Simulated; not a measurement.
# Al2O3 (R-3c):H_i (−1), local modes and isotope shifts

Aim: the vibrational modes that H_i brings to Al2O3 (R-3c) at charge −1. Model: a cell of 80 host atoms with 1 H put in, relaxed beforehand.

Main program and level: unnamed code; plane-wave PAW DFT, PBE; finite-displacement force constants among the atoms nearest to a defect, the others at rest; PAW set soft_1.

## (1) The starting structure

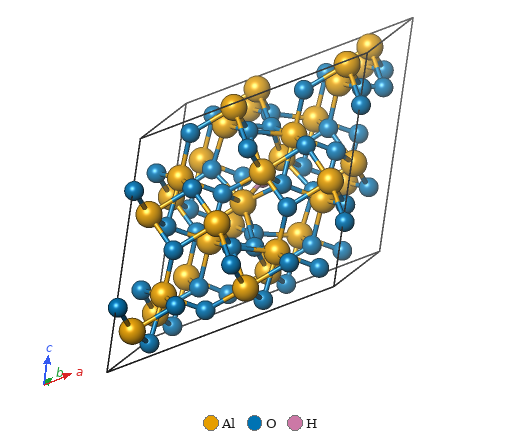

The cell as given, slightly off an axis (aluminium orange, oxygen blue, hydrogen pink). H lies hidden behind other atoms in this view. Some periodic images of atoms are drawn too.

The cell holds 81 atoms: 32 Al, 48 O and 1 H. Its edges and angles: a = 10.361 Å, b = 10.361 Å, c = 10.361 Å, α = 55.3°, β = 55.3°, γ = 55.3°. It derives from Al2O3 (space group R-3c). Nearest the centre at fractional (0.526, 0.352, 0.449): Al2 at 0.85 Å, O49 at 1.05 Å, H81 at 1.71 Å, O18 at 2.15 Å, O47 at 2.21 Å, Al53 at 2.28 Å, O20 at 2.36 Å, O26 at 2.37 Å. The cell carries charge −1.

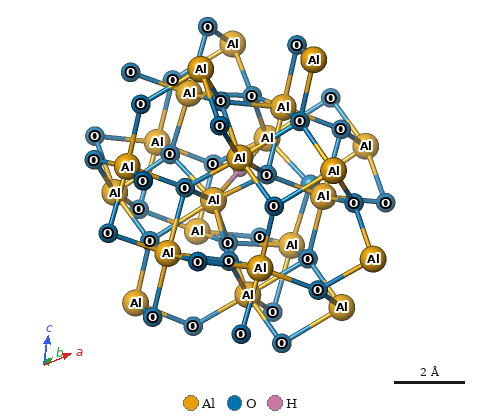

The atoms within 5 Å of the centre.

The cell's shortest repeat is 9.6 Å.

## (2) Vibrational modes, charge −1

Forces under small displacements give the force constants. A mode that lives on the defect needs only the atoms around it, at up to six displacements each.

The 9 atoms nearest to the defect's light atom are displaced in turn, the others stay at rest.

Input file phon.qm1/input.yaml:

```yaml
crystal:
  lattice:
    - [4.80788353, 2.77583285, 8.7484142]
    - [-4.80788353, 2.77583285, 8.7484142]
    - [0.0, -5.5516657, 8.7484142]
  atoms:
    - { symbol: Al, position: [0.32768994032, 0.32607075223, 0.32728616962] }
    - { symbol: Al, position: [0.43638371571, 0.43475363457, 0.43598695077] }
[... 3 atom lines left out ...]
    - { symbol: O, position: [0.47190890587, 0.12427011259, 0.27966904454] }
[... 4 atom lines left out ...]
    - { symbol: Al, position: [0.32327447539, 0.32050634985, 0.82764626537] }
[... 2 atom lines left out ...]
    - { symbol: Al, position: [0.17690426483, 0.17519605558, 0.67557875945] }
[... 1 atom line left out ...]
    - { symbol: O, position: [0.47195614871, 0.12275847417, 0.77767195866] }
[... 1 atom line left out ...]
    - { symbol: O, position: [0.3751201597, 0.22071902296, 0.5301714086] }
[... 1 atom line left out ...]
    - { symbol: O, position: [0.2616996811, 0.46732922121, 0.63811104624] }
    - { symbol: Al, position: [0.32213872712, 0.82641642171, 0.32287628749] }
[... 3 atom lines left out ...]
    - { symbol: O, position: [0.22234280968, 0.52895360902, 0.37471181075] }
    - { symbol: O, position: [0.46896683033, 0.63687822844, 0.26129973021] }
[... 2 atom lines left out ...]
    - { symbol: O, position: [0.12439202245, 0.77644217363, 0.4715512437] }
[... 3 atom lines left out ...]
    - { symbol: Al, position: [0.07253209375, 0.57068862427, 0.5737702683] }
    - { symbol: Al, position: [0.1719532752, 0.67509266122, 0.67746873595] }
[... 3 atom lines left out ...]
    - { symbol: O, position: [0.36149014643, 0.73667626938, 0.53063220386] }
[... 2 atom lines left out ...]
    - { symbol: Al, position: [0.82804643909, 0.32165090308, 0.32173541025] }
[... 2 atom lines left out ...]
    - { symbol: Al, position: [0.67597310291, 0.17528139543, 0.17642444028] }
    - { symbol: O, position: [0.72321769235, 0.02335108046, 0.3740474974] }
    - { symbol: O, position: [0.97325980443, 0.12191625749, 0.27788754071] }
    - { symbol: O, position: [0.53057057407, 0.37349320027, 0.22194126953] }
    - { symbol: O, position: [0.87533444999, 0.21961013617, 0.02855122198] }
    - { symbol: O, position: [0.63850641539, 0.26007434854, 0.4685727498] }
    - { symbol: O, position: [0.77806812784, 0.47032660497, 0.12399042995] }
[... 2 atom lines left out ...]
    - { symbol: Al, position: [0.57417082983, 0.07090376561, 0.57192520837] }
    - { symbol: Al, position: [0.67786268099, 0.17032448481, 0.6763283523] }
[... 2 atom lines left out ...]
    - { symbol: O, position: [0.53103155821, 0.35986257972, 0.73789509435] }
    - { symbol: O, position: [0.8756046728, 0.22030867809, 0.52764442899] }
[... 3 atom lines left out ...]
    - { symbol: Al, position: [0.9256610132, 0.9231506071, 0.42598509018] }
    - { symbol: Al, position: [0.57231574559, 0.57254627499, 0.07212994989] }
    - { symbol: Al, position: [0.67671636854, 0.67624060809, 0.17154852318] }
    - { symbol: O, position: [0.73829166061, 0.52940598387, 0.36109006043] }
[... 7 atom lines left out ...]
    - { symbol: Al, position: [0.56361838404, 0.56198710555, 0.56321802851] }
[... 3 atom lines left out ...]
    - { symbol: O, position: [0.52808014762, 0.87248235701, 0.71952072307] }
[... 2 atom lines left out ...]
    - { symbol: O, position: [0.77995926701, 0.96602288325, 0.62602036927] }
    - { symbol: H, position: [0.49997866124, 0.49841030603, 0.49958570109] }
  host:
    repeats: [2, 2, 2]
    atoms:
      - { symbol: Al, position: [0.64788771, 0.64788771, 0.64788771] }
      - { symbol: Al, position: [0.85211229, 0.85211229, 0.85211229] }
      # ... 8 more atoms of the perfect host
total_charge: -1
basis:
  ecutwfc: 420
  xc_grid: 2
hamiltonian:
  xc: pbe
  pseudopotentials: { kind: paw, paw: { folder: soft_1 } }
kpoints:
  mp_grid: { grid: [1, 1, 1] }
scf:
  occupations: { method: fermi_dirac, width: 0.01 }
  max_iter: 80
output: {}
checkpoint:
  read: "../qm1.relax_smeared.run"
  write: "../phon.qm1.run"
  compress: false
  write_wavefunctions: false
  write_every: 100000
phonons:
  supercell: [1, 1, 1]
  displaced_sites: [1, 19, 25, 37, 48, 56, 64, 72, 80]
```

Run with:

```bash
$ dft run input.yaml --threads 4 --pin off --max-ram 7536MiB --backend cpu --events-out ev --progress --plain --runs-dir out
```

Numbers of over 12 decimals in the logs are rounded to 6 here.

The program printed:

```text
[... repeated set-up lines and file paths are left out, and long positions are rounded to six places ...]
Engine: dft, aarch64-unknown-linux-gnu
Pseudopotentials: kind: paw
Pseudopotential: Al, paw, valence charge 3, recommended cutoff 420 eV (normal), soft_1/Al.paw
Pseudopotential: O, paw, valence charge 6, recommended cutoff 420 eV (normal), soft_1/O.paw
Pseudopotential: H, paw, valence charge 1, recommended cutoff 420 eV (normal), soft_1/H.paw
Functional definition: PBE
  parameter kappa = 0.804
  parameter beta = 0.066725
  exchange = pbe_x(kappa = kappa, mu = beta*pi^2/3)
  correlation = pbe_c(beta = beta)
Crystal: 81 atoms, lattice volume = 700.532 Å³
Basis set: ecut = 420 eV, 13721 PW (Γ), exchange–correlation on 144×144×144 points (8 copies of the dense FFT grid, shifted against one another)
Bands: 274, of which v1, the nominal top of the filled ones, is band 193 counted from 1 (192 counted from 0)
Symmetry: 1 space group operations
k-points: 1
Non-local potential: Al, projectors of the file, l = 0: 2, l = 1: 2, l = 2: 1
Non-local potential: O, projectors of the file, l = 0: 2, l = 1: 2, l = 2: 1
Non-local potential: H, projectors of the file, l = 0: 2, l = 1: 1
PAW form: soft (Blöchl's): semilocal exchange-correlation on the pseudo side does not see the compensation charge
PAW one-centre angular grid: Al, 110 points (default); XC on 64 Gauss nodes
PAW one-centre angular grid: O, 110 points (default); XC on 64 Gauss nodes
PAW one-centre angular grid: H, 110 points (default); XC on 64 Gauss nodes
Initial density: read from a saved state, or passed on in memory by an earlier SCF of this step, an earlier step, the calling program or the single point that the run made first
Initial wavefunctions: those read from a saved state, or passed on in memory by an earlier step or the calling program
Functional: x = pbe(κ = 0.804, μ = 0.219515), c = pbe(β = 0.066725)
iter 1 solved again at ethr=1.73e-12 eV; its pass at ethr=3.10e-3 eV (dr2=6.67e-9 eV) is discarded
SCF iter   1: F=—  HF=-44558.364460 eV  |F-HF|=—  |Δ(HF+E_count)|=         —  Δρ=1.04e-6  dr2=6.65e-9  ethr=1.73e-12  ⟨swp⟩=3.0  Hψ=959  notcnv=0
preconditioner: auto → Resta (q_TF=auto, 2.470 Å⁻¹)  ε∞=3.6  [insulator: Δε(μ)=3.394 eV  Ē_g=17.196 eV  σ=0.010 eV  W_gap=1.00  n_scr=174 (ndim 8)  ℏωp=27.6 eV  f_vac=0.000  D(μ)=0.00/eV (n_scr^D=0)  ε∞_Penn≈3.6]
SCF iter   2: F=—  HF=-44558.364460 eV  |F-HF|=—  |Δ(HF+E_count)|=  1.31e-10  Δρ=5.28e-7  dr2=2.00e-9  ethr=1.72e-12  ⟨swp⟩=3.0  Hψ=419  notcnv=0
SCF iter   3: F=—  HF=-44558.364460 eV  |F-HF|=—  |Δ(HF+E_count)|=  5.02e-10  Δρ=2.82e-7  dr2=5.19e-10  ethr=1.00e-12  ⟨swp⟩=1.0  Hψ=274  notcnv=0
SCF iter   4: F=-44558.364460 eV  HF=-44558.364460 eV  |F-HF|=0.00e0  |Δ(HF+E_count)|=  5.82e-11  Δρ=3.66e-8  dr2=1.02e-11  ethr=1.00e-12  ⟨swp⟩=3.0  Hψ=857  notcnv=0
SCF 1 converged in 4 iterations: F = -44558.364460 eV  dr2 = 1.02e-11
[...]
SCF 2 converged in 8 iterations: F = -44558.364402 eV  dr2 = 1.46e-12
[...]
SCF 3 converged in 5 iterations: F = -44558.364403 eV  dr2 = 1.72e-12
[...]
SCF 4 converged in 8 iterations: F = -44558.364405 eV  dr2 = 1.07e-12
[...]
SCF 5 converged in 5 iterations: F = -44558.364401 eV  dr2 = 1.48e-12
[...]
SCF 6 converged in 8 iterations: F = -44558.364411 eV  dr2 = 1.17e-12
[...]
SCF 7 converged in 5 iterations: F = -44558.364411 eV  dr2 = 1.48e-12
[...]
SCF 8 converged in 8 iterations: F = -44558.364400 eV  dr2 = 9.57e-13
[...]
SCF 9 converged in 5 iterations: F = -44558.364399 eV  dr2 = 1.83e-12
[...]
SCF 10 converged in 8 iterations: F = -44558.364405 eV  dr2 = 1.55e-12
[...]
SCF 11 converged in 5 iterations: F = -44558.364407 eV  dr2 = 2.47e-12
[...]
SCF 12 converged in 8 iterations: F = -44558.364412 eV  dr2 = 1.24e-12
[...]
SCF 13 converged in 5 iterations: F = -44558.364410 eV  dr2 = 2.08e-12
[...]
SCF 14 converged in 8 iterations: F = -44558.364405 eV  dr2 = 1.86e-12
[...]
SCF 51 converged in 5 iterations: F = -44558.364402 eV  dr2 = 2.69e-12
[...]
SCF 52 converged in 8 iterations: F = -44558.364402 eV  dr2 = 1.23e-12
[...]
SCF 53 converged in 5 iterations: F = -44558.364404 eV  dr2 = 2.08e-12
[...]
SCF 54 converged in 8 iterations: F = -44558.364413 eV  dr2 = 1.23e-12
[...]
SCF 55 converged in 5 iterations: F = -44558.364409 eV  dr2 = 2.24e-12
SCF converged after 4 iterations
Free energy (F): -44558.364460 eV
Harris-Foulkes:  -44558.364460 eV  (|F-HF|=0.00e0)
Internal energy: -44558.364460 eV  (E = F + TS)
E sigma→0 (E₀):  -44558.364460 eV
Fermi energy:    11.657326 eV
--- Per-component energies (eV) ---
  E_band       = 441.430026
  E_kinetic    = 9132.319763
  E_local      = -15898.724991  (includes V_loc(G=0)·N_el)
  E_nonlocal   = 2806.483452
  E_hartree    = 6046.066499
  E_xc         = -4748.136573
  E_vxc        = -5462.070369  (∫ρ·V_xc dr)
  E_paw        = -22860.750335  (= ΣΔE_a)
  E_vpaw       = -2228.747654  (= ΣTr[D̂ρ^β])
  E_aug_tail   = 0.036811  (compensation charges beyond the density's cutoff)
  E_ewald      = -19035.659086
  E_smearing   = -0.000000  (= −TS)
  E_closure    = -0.000000  (closes the sum)
  E_deformation_potential = -18.183677  (in the stress; not in F)
  Σ components = -44558.364460   (vs F -44558.364460, Δ=0.00e0)
--- Forces (eV/Å), atoms counted from 1 ---
  atom   1  Al     0.00028999    -0.00104574     0.00005374
  atom   2  Al     0.00010131     0.00007470     0.00108843
  [... 15 atoms left out ...]
  atom  18  O     -0.00066442    -0.00049419    -0.00059026
  [... 1 atom left out ...]
  atom  20  O     -0.00024717     0.00089815     0.00008060
  [... 5 atoms left out ...]
  atom  26  O      0.00023779     0.00032804    -0.00071826
  [... 14 atoms left out ...]
  atom  41  Al    -0.00013020    -0.00020665    -0.00058558
  [... 5 atoms left out ...]
  atom  47  O      0.00017281     0.00007416    -0.00017824
  [... 1 atom left out ...]
  atom  49  O     -0.00142905    -0.00003795    -0.00024671
  [... 3 atoms left out ...]
  atom  53  Al    -0.00044815     0.00093116     0.00134332
  atom  54  Al     0.00004439     0.00040130    -0.00052975
  [... 26 atoms left out ...]
  atom  81  H      0.00111007    -0.00084227    -0.00035671
  max |Σ_I F_I| component: 6.82e-7 eV/Å
--- Band table (eV) ---
  k-point 0: bands = ["-11.6527", "-10.7113", "-10.7020", "-10.6080", [... 266 left out ...] "20.3189", "20.3190", "20.3355", "20.3357"]
--- Phonons: 54 displaced members + reference (amplitude 0.0025 Å, Σ member SCF iterations 351) ---
  symmetry images taken by strict's conditions (phonons.symmetry_images: auto; settled by no image being taken that strict refuses)
  force constants formed among 9 of 81 sites (Al 1, O 19, O 25, O 37, O 48, O 56, O 64, Al 72, H 80); the other 72 at rest. The modes move the named sites alone.
  the frequencies, the zero-point energy and the sums are of the block with the acoustic sum rule laid on its rows. Row sums over every site: 4.2e-4 eV/Å² at the most
  transpose residual: 2.3e-4 eV/Å²
  largest component of a force at the reference: 1.5e-3 eV/Å on a named site, 2.2e-3 eV/Å on a site at rest
  frequencies among the named sites at Γ of the cell (cm⁻¹): 254.83 313.02 313.03 350.89 366.84 366.84 418.07 427.41 427.42 447.40 447.41 467.13 521.15 543.45 543.46 594.36 598.29 598.30 605.10 605.46 605.47 619.99 620.00 630.02 1298.61 1298.65 2083.06
  unstable modes among the named sites: 0
  frequencies as built, with no sum rule (cm⁻¹): 254.82 313.02 313.03 350.89 366.84 366.84 418.06 427.41 427.42 447.40 447.40 467.13 521.15 543.45 543.46 594.35 598.29 598.29 605.10 605.45 605.48 619.99 620.00 630.02 1298.61 1298.66 2083.04
  zero-point energy: 1.014541 eV/cell   skipped modes (ω ≤ 0): 0
  not written: the harmonic force-constant file, the file of eigenvectors (these modes' are written with the force constants), the density of states and the dispersion, which are of every site
```

Wall time 3.1 min (4 threads of Arm Neoverse V2, shared host); peak memory 0.95 GiB.

The column dr2 measures how far the density is from self-consistency, as an energy; F and HF (Harris–Foulkes) agree once it is small.

Frequencies (cm⁻¹): 255, 313, 313, 351, 367, 367, 418, 427, 427, 447, 447, 467, 521, 543, 543, 594, 598, 598, 605, 605, 605, 620, 620, 630, 1299, 1299, 2083.

The highest modes, neighbours within 0.3 cm⁻¹ together, with the atoms that hold the largest share of the mass-weighted motion:

```
mode (cm⁻¹)  modes  mostly on  share
       2083      1        H81   0.98
       1299      2        H81   0.94
        630      1  6 O atoms   0.98
        620      2  6 O atoms   0.85
        605      2  6 O atoms   0.88
        605      1  6 O atoms   0.96
        598      2  6 O atoms   0.96
        594      1  6 O atoms   0.99
```

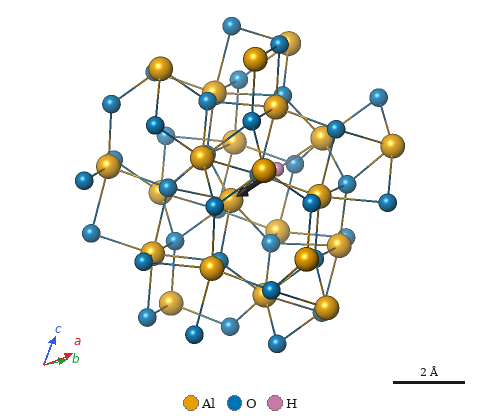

Displacements in the mode at 2083 cm⁻¹; arrows are exaggerated.

The same force constants with one atom's mass changed (harmonic; one of equivalent atoms and modes; a selection: the three modes with most weight on each atom were tried, and rows pass where the shift fits the atom's share). 0.113 u is the muon, whose zero-point motion makes the harmonic value poor.

```
atom  mass (u)  new mass (u)  mode (cm⁻¹)  with the new mass (cm⁻¹)  old over new
 H81     1.008         0.113         2083                      6158         0.338
 H81     1.008         0.113         1299                      3780         0.344
 H81     1.008         2.014         2083                      1489         1.399
 H81     1.008         2.014         1299                       949         1.369
 H81     1.008         3.016         2083                      1230         1.694
 H81     1.008         3.016         1299                       805         1.612
 O38    15.999        17.999          598                       592         1.011
 O26    15.999        17.999          447                       442         1.013
 O26    15.999        17.999          427                       422         1.012
```

## (3) Summary of results

| Quantity | Value |
| --- | --- |
| atoms displaced | 9 |
| highest modes | 2083, 1299 (2 modes), 630, 620 (2 modes) cm⁻¹ |
| highest mode lies on | H81, share 0.98 |

What this shows: The highest mode among the displaced atoms lies at 2083 cm⁻¹, with a share of 0.98 on H81. More than 3 % above the host's highest zone-centre mode (863 cm⁻¹, from a linear-response run of the host's unit cell, which may be at another functional or a lower cutoff, so it is good to some per cent) lie 2083 cm⁻¹ (H81), 1299 cm⁻¹ (2 modes, H81). A mode above the host's spectrum can't spread into the crystal, and holding atoms can only lower the highest mode, so that one is local unless the host has higher modes off the zone centre. In the relaxed cell the nearest neighbours of H81 are Al73 at 1.67 Å, Al2 at 1.67 Å and O38 at 2.15 Å. Whether the electrons beyond those of H⁺ bind to the hydrogen or fill the cell's lowest conduction state wasn't tested here; in the second case these are the modes of H⁺ beside free electrons. Deuterium moves the 2083 cm⁻¹ mode to 1489 cm⁻¹, a ratio of 1.399 against √2 = 1.414 for a hydrogen on a fixed wall. These values are harmonic: anharmonicity lowers a free stretch of hydrogen by some per cent, and for hydrogen in a short hydrogen bond or a bridge it is much larger. Limits: harmonic modes at zero temperature, the far atoms held, one cell of 81 atoms sampled at the zone centre, and PBE's own bond lengths, which move frequencies by a few per cent.

[Logs are printed without paths, hosts, clocks, repeated set-up lines and the standing remarks that a program may print on its own settings, such as how far it seeks lower states.]

[Hosts, paths, dates, database ids (printed as entryN), source tags and the programs' standing remarks are cut or masked in the printed files.]

[For some hosts the program warned that the k-mesh of the response run may be too coarse for force constants and the static dielectric constant; such warnings are not shown here.]
